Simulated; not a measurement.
**Run report: Sn$_{32}$O$_{32}$F (charge −1), single-point calculation (part 1 of 2)**

Sn$_{32}$O$_{32}$F (defect cell, 65 atoms in the cell, total charge −1), computed with DFT PBE, scalar-relativistic, plane waves, PAW, spin-polarised.

The structure derives from an entry of the Crystallography Open Database.

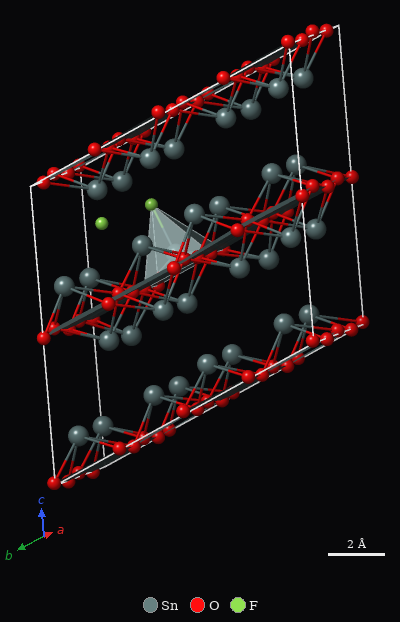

Figure 1. The structure as given in the input (polyhedral view of the cell of the calculation, seen at an oblique angle; polyhedra are completed across the faces of the cell). An atom can appear more than once, as a periodic image.

**Input file**
```yaml
crystal:
  lattice:
    - [-7.5972, -7.5972, 0.0]
    - [7.5972, -7.5972, 0.0]
    - [0.0, 7.5972, 9.6816]
  atoms:
    - { symbol: Sn, position: [0.9434080519, 0.1890307381, 0.6270924712] }
    - { symbol: Sn, position: [0.9369832367, 0.1864634903, 0.1243191491] }
    - { symbol: Sn, position: [0.6833991465, 0.4365483229, 0.6226723305] }
    - { symbol: Sn, position: [0.9375029756, 0.6897839372, 0.1247652472] }
    - { symbol: Sn, position: [0.4474392628, 0.1877644116, 0.6283471371] }
    - { symbol: Sn, position: [0.6933896879, 0.436932638, 0.1264492074] }
    - { symbol: Sn, position: [0.8967199647, 0.6529945677, 0.5527901465], spin: 0.2 }
    - { symbol: Sn, position: [0.4348983726, 0.186815677, 0.1260275026] }
    - { symbol: Sn, position: [0.6930555838, 0.9365407033, 0.1245335812] }
    - { symbol: Sn, position: [0.1889404426, 0.4379925185, 0.627851563] }
    - { symbol: Sn, position: [0.4355253294, 0.6904169517, 0.1265408895] }
    - { symbol: Sn, position: [0.6823388961, 0.9386655109, 0.6214418473] }
    - { symbol: Sn, position: [0.1903842936, 0.4359949865, 0.1248885524] }
    - { symbol: Sn, position: [0.4380033564, 0.687772474, 0.6265028825] }
    - { symbol: Sn, position: [0.1912280552, 0.9352660179, 0.1227822417] }
    - { symbol: Sn, position: [0.187519976, 0.9411791376, 0.626151732] }
    - { symbol: Sn, position: [0.8104665714, 0.2946355912, 0.3694669576] }
    - { symbol: Sn, position: [0.5674722641, 0.0649987357, 0.3763295465] }
    - { symbol: Sn, position: [0.8196873269, 0.3164581715, 0.8806996817] }
    - { symbol: Sn, position: [0.5636413641, 0.065363369, 0.8817196764] }
    - { symbol: Sn, position: [0.8167907653, 0.8143290226, 0.8775332346] }
    - { symbol: Sn, position: [0.310739142, 0.3104295062, 0.3790405693] }
    - { symbol: Sn, position: [0.5644907163, 0.564594507, 0.8825572463] }
    - { symbol: Sn, position: [0.8091712495, 0.8259217228, 0.3672469094] }
    - { symbol: Sn, position: [0.0748858969, 0.0669437959, 0.380199264] }
    - { symbol: Sn, position: [0.3221541766, 0.3175407641, 0.8838999687] }
    - { symbol: Sn, position: [0.5389393713, 0.5584324087, 0.3651105558] }
    - { symbol: Sn, position: [0.0640223062, 0.0652962362, 0.8790952406] }
    - { symbol: Sn, position: [0.3226857308, 0.8155936454, 0.8809789101], spin: 0.2 }
    - { symbol: Sn, position: [0.0649798812, 0.5618066696, 0.8802051794] }
    - { symbol: Sn, position: [0.3102030658, 0.8160126548, 0.3777672578] }
    - { symbol: Sn, position: [0.0745679893, 0.5617708822, 0.372295147] }
    - { symbol: O, position: [0.0067851738, 0.0047950824, 0.0095771194] }
    - { symbol: O, position: [0.0012949681, -0.0022515763, 0.4914054075] }
    - { symbol: O, position: [-0.0095212779, 0.4930873852, 0.4860877114], spin: 0.2 }
    - { symbol: O, position: [0.509015537, 0.0057914293, 0.0132920461] }
    - { symbol: O, position: [0.7596528991, 0.2564110698, 0.5102779938] }
    - { symbol: O, position: [0.0079928645, 0.5059827204, 0.0124884197] }
    - { symbol: O, position: [0.4983268528, -0.0045344337, 0.4897330137] }
    - { symbol: O, position: [0.7482700768, 0.2471783264, -0.0061038849] }
    - { symbol: O, position: [0.4908390282, 0.4957332572, 0.4924620062] }
    - { symbol: O, position: [0.7485163692, 0.74669934, -0.0060305897] }
    - { symbol: O, position: [0.2637870222, 0.2581272122, 0.5175856596] }
    - { symbol: O, position: [0.5089586178, 0.5073857651, 0.0147990162] }
    - { symbol: O, position: [0.7397321252, 0.7504176606, 0.4928351971] }
    - { symbol: O, position: [0.2492792236, 0.2485313127, -0.0035377645] }
    - { symbol: O, position: [0.2503143138, 0.745276384, -0.0063941198], spin: 0.2 }
    - { symbol: O, position: [0.2504905658, 0.7544988917, 0.5090267709] }
    - { symbol: O, position: [0.7501171844, -0.0005759561, -0.0026192412] }
    - { symbol: O, position: [0.0035926947, 0.248583275, 0.4955793431] }
    - { symbol: O, position: [0.7571733675, 0.0057634758, 0.506115007] }
    - { symbol: O, position: [0.0045220859, 0.2538949099, 0.0074648182] }
    - { symbol: O, position: [0.7389436964, 0.4942220883, 0.4898203914] }
    - { symbol: O, position: [0.0047626915, 0.7520727266, 0.0051686551] }
    - { symbol: O, position: [0.2512263619, -0.0019124278, -0.0036041409], spin: 0.2 }
    - { symbol: O, position: [0.5020211262, 0.2477031011, 0.4963511182] }
    - { symbol: O, position: [0.7517126978, 0.4997349501, -0.0008344454] }
    - { symbol: O, position: [-0.00931563, 0.7460626707, 0.4866356193], spin: 0.2 }
    - { symbol: O, position: [0.2607094678, 0.0060492508, 0.5118737633] }
    - { symbol: O, position: [0.506387604, 0.2545026388, 0.0107989989] }
    - { symbol: O, position: [0.2490756044, 0.5014151243, 0.5050709269] }
    - { symbol: O, position: [0.5078791372, 0.7549436003, 0.009964564] }
    - { symbol: O, position: [0.2520638211, 0.499029912, 0.0011631236] }
    - { symbol: O, position: [0.4923027146, 0.7484832723, 0.4963685686] }
    - { symbol: F, position: [0.0145431613, 0.7503620962, 0.7562686212], spin: 0.2 }
magnetization:
  spin_polarized: true
total_charge: -1
basis:
  ecutwfc: 420
  fft_grid_basis: typed
kpoints:
  mp_grid: { grid: [1, 1, 1] }
hamiltonian:
  xc: pbe
  pseudopotentials: { kind: paw }
scf:
  occupations: { method: gaussian, width: 0.05 }
output:
  forces: true
  stress: false
  eigenvalues: true
  bader: true
  write_density: true
  volumetric_format: npy
  populations: true
```

Launch command:
```bash
dft run input.yaml --threads 8 --pin off --max-ram 16384MiB --backend cpu --events-out ev --progress --plain --runs-dir out
```

**What the program printed**
```
Engine: dft, aarch64-unknown-linux-gnu
Pseudopotentials: kind: paw
Pseudopotential: Sn, paw, valence charge 14, recommended cutoff 420 eV (normal), Sn.paw
Pseudopotential: O, paw, valence charge 6, recommended cutoff 420 eV (normal), O.paw
Pseudopotential: F, paw, valence charge 7, recommended cutoff 420 eV (normal), F.paw
Functional definition: PBE
  parameter kappa = 0.804
  parameter beta = 0.06672455060314922
  exchange = pbe_x(kappa = kappa, mu = beta*pi^2/3)
  correlation = pbe_c(beta = beta)
Crystal: 65 atoms, lattice volume = 1117.594 Å³
Basis set: ecut = 420 eV, 21881 PW (Γ), exchange–correlation on 144×144×180 points (8 copies of the dense FFT grid, shifted against one another)
Bands: 390, of which v1, the nominal top of the filled ones, is band 324 counted from 1 (323 counted from 0)
Symmetry: 1 space group operations
Space group: P1 (ITA 1), of the structure as read, at distance tolerance 1.0e-4 Å
Magnetic group: BNS 1.1 (UNI 1), of the structure as read, at distance tolerance 1.0e-4 Å
k-points: 1
Non-local potential: Sn, projectors of the file, l = 0: 2, l = 1: 2, l = 2: 2, l = 3: 2
Non-local potential: O, projectors of the file, l = 0: 2, l = 1: 2, l = 2: 1
Non-local potential: F, projectors of the file, l = 0: 2, l = 1: 2, l = 2: 1
PAW form: soft (Blöchl's): semilocal exchange-correlation on the pseudo side does not see the compensation charge
PAW one-centre angular grid: Sn, 590 points (default); XC on 64 Gauss nodes
PAW one-centre angular grid: O, 110 points (default); XC on 64 Gauss nodes
PAW one-centre angular grid: F, 110 points (default); XC on 64 Gauss nodes
Initial density: superposition of atomic densities (chi_scale 0.1, normalization cell, long waves kept (reshape's long-wave potential 0.68 eV rms))
Starting moments: Σ|m| = 1.4 μB on 7 of 65 sites
Initial wavefunctions: pseudopotential atomic-orbital guess
Functional: x = pbe(κ = 0.804, μ = 0.2195149727645171), c = pbe(β = 0.06672455060314922)
SCF iter   1: F=—  HF=-211759.568499 eV  |F-HF|=—  |Δ(HF+E_count)|=         —  Δρ=6.41e-2 (↑6.41e-2 ↓6.04e-2)  dr2=3.30e2  dr2_m=1.76e-1  M=0.056 μB ∫|m|=0.367 μB  β_m=0.30  ethr=3.10e-3  ⟨swp⟩=5.0  Hψ=3057  notcnv=0  defer=54
preconditioner: auto → Resta (q_TF=auto, 2.491 Å⁻¹)  ε∞=3.4  [insulator: Δε(μ)=0.100 eV  Ē_g=18.380 eV  σ=0.050 eV  W_gap=0.84  n_scr=290 (ndim 8)  ℏωp=28.3 eV  f_vac=0.000  D(μ)=14.39/eV (n_scr^D=60)  ε∞_Penn≈3.4]
spin=Collinear: Resta preconditioning applied to the charge; magnetization (m = ρ↑ − ρ↓) channel mixes plain (no charge-response kernel on spin).
SCF iter   2: F=—  HF=-211739.556455 eV  |F-HF|=—  |Δ(HF+E_count)|=    2.00e1  Δρ=3.07e-2 (↑2.80e-2 ↓3.07e-2)  dr2=3.13e1  dr2_m=1.06e-1  M=0.000 μB ∫|m|=0.235 μB  β_m=0.30  ethr=3.10e-3  ⟨swp⟩=4.0  Hψ=1869  notcnv=0  defer=108
SCF iter   3: F=—  HF=-211733.609158 eV  |F-HF|=—  |Δ(HF+E_count)|=    5.95e0  Δρ=1.72e-2 (↑1.56e-2 ↓1.72e-2)  dr2=1.17e1  dr2_m=5.68e-2  M=0.000 μB ∫|m|=0.186 μB  β_m=0.30  ethr=3.10e-3  ⟨swp⟩=3.0  Hψ=1568  notcnv=0  defer=112
SCF iter   4: F=—  HF=-211731.462524 eV  |F-HF|=—  |Δ(HF+E_count)|=    2.15e0  Δρ=1.09e-2 (↑1.09e-2 ↓9.84e-3)  dr2=3.04e0  dr2_m=3.06e-2  M=0.001 μB ∫|m|=0.150 μB  β_m=0.30  ethr=1.80e-3  ⟨swp⟩=6.0  Hψ=2570  notcnv=0  defer=116
SCF iter   5: F=—  HF=-211730.946844 eV  |F-HF|=—  |Δ(HF+E_count)|=   5.16e-1  Δρ=3.41e-3 (↑2.89e-3 ↓3.41e-3)  dr2=3.39e-1  dr2_m=1.78e-2  M=0.001 μB ∫|m|=0.114 μB  β_m=0.30  ethr=4.69e-4  ⟨swp⟩=4.5  Hψ=1680  notcnv=0  defer=117
SCF iter   6: F=—  HF=-211730.946149 eV  |F-HF|=—  |Δ(HF+E_count)|=   6.96e-4  Δρ=1.74e-3 (↑1.63e-3 ↓1.74e-3)  dr2=7.34e-2  dr2_m=9.76e-3  M=0.001 μB ∫|m|=0.092 μB  β_m=0.30  ethr=5.23e-5  ⟨swp⟩=2.0  Hψ=1439  notcnv=0  defer=118
Mixer restart at iter 6: flushing history
spin-set hold released at iteration 6 (site moments contracting): the magnetisation degrees of freedom join the quasi-Newton model from the next iteration; the mixer history was flushed
SCF iter   7: F=—  HF=-211730.952505 eV  |F-HF|=—  |Δ(HF+E_count)|=   6.36e-3  Δρ=1.20e-3 (↑1.20e-3 ↓1.19e-3)  dr2=3.56e-2  dr2_m=5.55e-3  M=0.000 μB ∫|m|=0.073 μB  β_m=0.62  ethr=1.13e-5  ⟨swp⟩=2.0  Hψ=1309  notcnv=0  defer=118
SCF iter   8: F=—  HF=-211730.973005 eV  |F-HF|=—  |Δ(HF+E_count)|=   2.05e-2  Δρ=5.14e-4 (↑4.33e-4 ↓5.14e-4)  dr2=8.24e-3  dr2_m=3.29e-4  M=-0.000 μB ∫|m|=0.025 μB  β_m=0.61  ethr=5.49e-6  ⟨swp⟩=2.0  Hψ=1310  notcnv=0  defer=118
SCF iter   9: F=—  HF=-211730.975283 eV  |F-HF|=—  |Δ(HF+E_count)|=   2.28e-3  Δρ=1.37e-4 (↑1.37e-4 ↓1.27e-4)  dr2=9.68e-4  dr2_m=2.10e-5  M=-0.000 μB ∫|m|=0.009 μB  β_m=0.70  ethr=1.27e-6  ⟨swp⟩=2.0  Hψ=1312  notcnv=0  defer=118
SCF iter  10: F=—  HF=-211730.976056 eV  |F-HF|=—  |Δ(HF+E_count)|=   7.73e-4  Δρ=8.41e-5 (↑7.96e-5 ↓8.41e-5)  dr2=3.09e-4  dr2_m=1.85e-6  M=-0.000 μB ∫|m|=0.001 μB  β_m=0.64  ethr=1.49e-7  ⟨swp⟩=2.0  Hψ=990  notcnv=0  defer=118
SCF iter  11: F=—  HF=-211730.976095 eV  |F-HF|=—  |Δ(HF+E_count)|=   3.92e-5  Δρ=2.60e-5 (↑2.60e-5 ↓2.53e-5)  dr2=2.48e-5  dr2_m=1.16e-6  M=-0.000 μB ∫|m|=0.001 μB  β_m=0.67  ethr=4.77e-8  ⟨swp⟩=2.0  Hψ=1310  notcnv=0  defer=118
SCF iter  12: F=—  HF=-211730.977093 eV  |F-HF|=—  |Δ(HF+E_count)|=   9.98e-4  Δρ=1.23e-5 (↑1.23e-5 ↓8.50e-6)  dr2=4.61e-6  dr2_m=1.67e-7  M=-0.000 μB ∫|m|=0.001 μB  β_m=0.70  ethr=3.83e-9  ⟨swp⟩=2.0  Hψ=1429  notcnv=0  defer=118
SCF iter  13: F=—  HF=-211730.977096 eV  |F-HF|=—  |Δ(HF+E_count)|=   2.89e-6  Δρ=6.32e-6 (↑4.52e-6 ↓6.32e-6)  dr2=1.17e-6  dr2_m=4.34e-8  M=0.000 μB ∫|m|=0.000 μB  β_m=0.72  ethr=7.12e-10  ⟨swp⟩=2.0  Hψ=1311  notcnv=0  defer=118
SCF iter  14: F=—  HF=-211730.977096 eV  |F-HF|=—  |Δ(HF+E_count)|=   6.77e-7  Δρ=1.78e-6 (↑1.60e-6 ↓1.78e-6)  dr2=1.33e-7  dr2_m=4.60e-9  M=0.000 μB ∫|m|=0.000 μB  β_m=0.70  ethr=1.81e-10  ⟨swp⟩=2.0  Hψ=1149  notcnv=0  defer=118
SCF iter  15: F=-211730.977096 eV  HF=-211730.977096 eV  |F-HF|=9.90e-9  |Δ(HF+E_count)|=   7.09e-8  Δρ=7.73e-7 (↑7.51e-7 ↓7.73e-7)  dr2=2.51e-8  dr2_m=4.04e-10  M=0.000 μB ∫|m|=0.000 μB  ethr=1.54e-11  ⟨swp⟩=14.0  Hψ=4359  notcnv=0
SCF 1 converged in 15 iterations: F = -211730.977096 eV  dr2 = 2.51e-8
  greatest PAW one-centre occupation: 0.996 electrons in one spin orbital (limit 2), on the Sn atom at site 6 (counted from 0), in its partial waves of l = 2
```

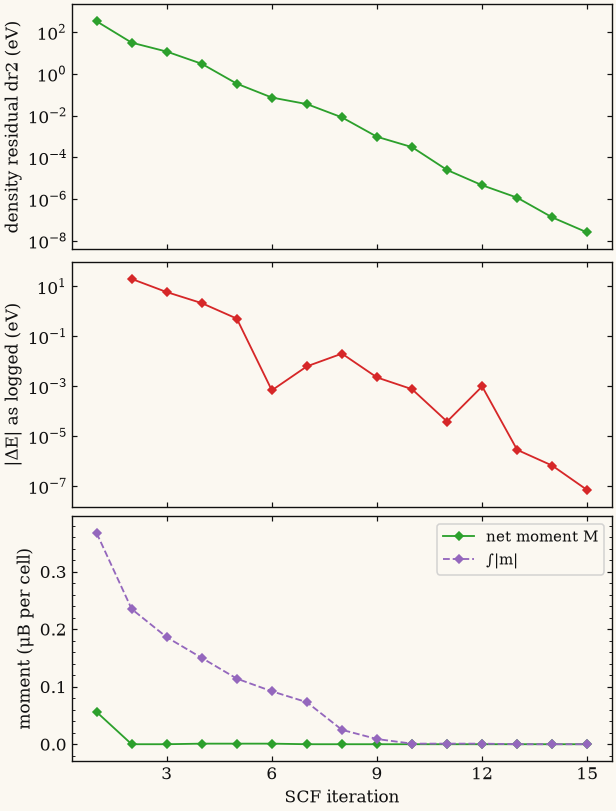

Figure 2. Convergence of the self-consistent field: density residual dr2, size of the energy change and magnetic moment against the SCF iteration. The residual falls at every step. The net moment stays at 0.0 μB per cell, and ∫|m| falls to zero.

```
WARN: the starting moments were not kept: the SCF closed with an absolute magnetisation of 4.9e-5 μB, where they sum to 1.4 μB in size (7 sites). That is at most 0.1 of that sum. Measured as dr2_m measures the in/out step, that magnetisation stands 1.1e-10 eV from none, at or under the dr2_threshold of 1.0e-7 eV: it is no larger than a step whose dr2_m would equal this threshold. The system may hold no moment; this SCF shows only that its start led to no more than that. To try another start: raise the starting moments (crystal.atoms[].spin, magnetization.per_species, magnetization.initial_magnetization, or on a non-collinear deck that types none of these the spinor_matrix: blocks that start its atoms; where the total moment is fixed, keep their sum and leave initial_magnetization as it is; typed ones take the place of any that the run laid by itself, positive ones on a crystal's lanthanoids without a Hubbard term where scf.initial_density.shell_occupations: [] is typed) or, if the notice of its spin-set hold's release reads "site moments contracting" or "site moments show no strong build", lengthen the hold (scf.mixing.spin_hold: { on: { confirm: 4 } }). Each may lead to a state that holds a moment. A second SCF, from the converged charge density, with the starting moments and any scf.initial_density.shell_occupations laid on it anew, would have followed, and was not run: the deck does not ask for one (magnetization.retry_lost_moments is false, the default). To let it run, set magnetization.retry_lost_moments: true and run the deck again, where that key's refused combinations let it; where memory then withholds it, that run's warning says so.
SCF converged after 15 iterations
Magnetization: 0.0000 μB (324.0000 up, 324.0000 down)
Absolute magnetization: 0.0000 μB (∫|ρ↑−ρ↓|, with the PAW one-centre terms)
Spin contamination: 0.0000 ħ² per cell (⟨S²⟩ above its minimum at these occupations)
Per-site moments (μB) at R_I (Å): [(-1.736354862364935e-8, 0.9148990520913614), (-2.46659647940907e-8, 0.9116570547727098), (-1.5911480730791112e-8, 0.9161246522864707), (-1.3423521258344016e-8, 0.9144029873733904), (-2.6176126403595702e-9, 0.910722995089), (-2.191636206912977e-8, 0.9148242021993976), (1.1955369596868768e-7, 0.8159743639054083), (5.815102037529461e-9, 0.9177995686403256), (-2.9232598800417e-8, 0.9097079378618943), (-2.3925768858245844e-8, 0.9117886656242463), (8.391815753851715e-9, 0.9193247417994549), (-1.4115552198742687e-8, 0.919999123747907), (-2.6999124071448174e-8, 0.9094230819545848), (-1.951801870893484e-8, 0.9246745445688981), (3.2837516594703576e-8, 0.9153667386953703), (-1.2031829135860986e-8, 0.9117679775765144), (-3.553429202191007e-8, 0.9054285764582792), (-4.208703443294271e-9, 0.9106004844630587), (-1.6966339455022913e-8, 0.9151447751881914), (-1.315129286478207e-8, 0.9141780171734301), (-2.304496020121344e-8, 0.9173833678546833), (-1.6010760220236765e-8, 0.9105099904625246), (-2.968622461248124e-8, 0.9138978835215271), (7.825762960915199e-9, 0.9025620481096046), (-2.4788153986435826e-8, 0.9115946716769132), (-3.035312593334216e-8, 0.9154615808718183), (-3.07454723326425e-8, 0.9043069887861309), (2.4919066200443386e-8, 0.9160188176974129), (1.789537038342299e-7, 0.917903812739178), (-2.3610159333603958e-8, 0.9196574257568187), (-3.774975113859164e-9, 0.9146028023705643), (8.485723715380549e-9, 0.9090197368836755), (1.0807930625475584e-7, 0.9116570547727098), (2.0591400389331386e-7, 0.9025620481096046), (-2.8374836746708673e-6, 0.8383973112991804), (2.4669122626636417e-7, 0.9097079378618943), (3.926852974013365e-9, 0.9146828802187126), (1.1224085167719815e-9, 0.9094230819545848), (3.129501119802595e-8, 0.9106004844630587), (1.930947464916802e-9, 0.9141780171734301), (9.207903310830837e-8, 0.9043069887861309), (1.1287049750636976e-7, 0.9138978835215271), (-2.2210330073456895e-8, 0.910722995089), (6.595285069870791e-9, 0.9148242021993976), (6.155504341422568e-7, 0.8324634028416685), (2.331267437969793e-7, 0.9154615808718183), (-3.131446245861722e-6, 0.917903812739178), (7.195271384030622e-8, 0.9105988260299264), (1.3550435015981378e-7, 0.9161460673887055), (2.2206798970880325e-7, 0.9054285764582792), (-1.8499807959954435e-8, 0.9146802594759827), (7.026096630664416e-8, 0.9146105570042109), (6.274999983666052e-7, 0.8335249108755837), (1.656290053963452e-7, 0.915419040537047), (-3.172399902101264e-6, 0.9197979701157977), (7.379317591293554e-9, 0.9135729925473117), (1.459459686833796e-9, 0.9172085230095112), (-2.7377313587040073e-6, 0.8362834651552314), (-1.3829468354331423e-9, 0.9134073451453055), (-2.6600930943312107e-9, 0.9198096812256648), (8.958119442143663e-8, 0.9090197368836755), (2.102774750133401e-7, 0.9133247788879156), (1.8183667043667607e-7, 0.9171932195377047), (1.4519617439573588e-7, 0.9090753455354219), (-1.4003715420195887e-8, 0.8159743639054083)]
Free energy (F): -211730.977096 eV
Harris-Foulkes:  -211730.977096 eV  (|F-HF|=9.90e-9)
Internal energy: -211730.976084 eV  (E = F + TS)
E sigma→0 (E₀):  -211730.976590 eV
Entropy (-TS):   -0.001012 eV (-0.016 meV/atom)
Fermi energy:    10.141281 eV
```

Run time: the run behind this (65 atoms in its input) needed 98 s (wall time) on 8 threads of Arm Neoverse V1, with a peak memory of 2.6 GiB. The host was shared, and the program was a development build.
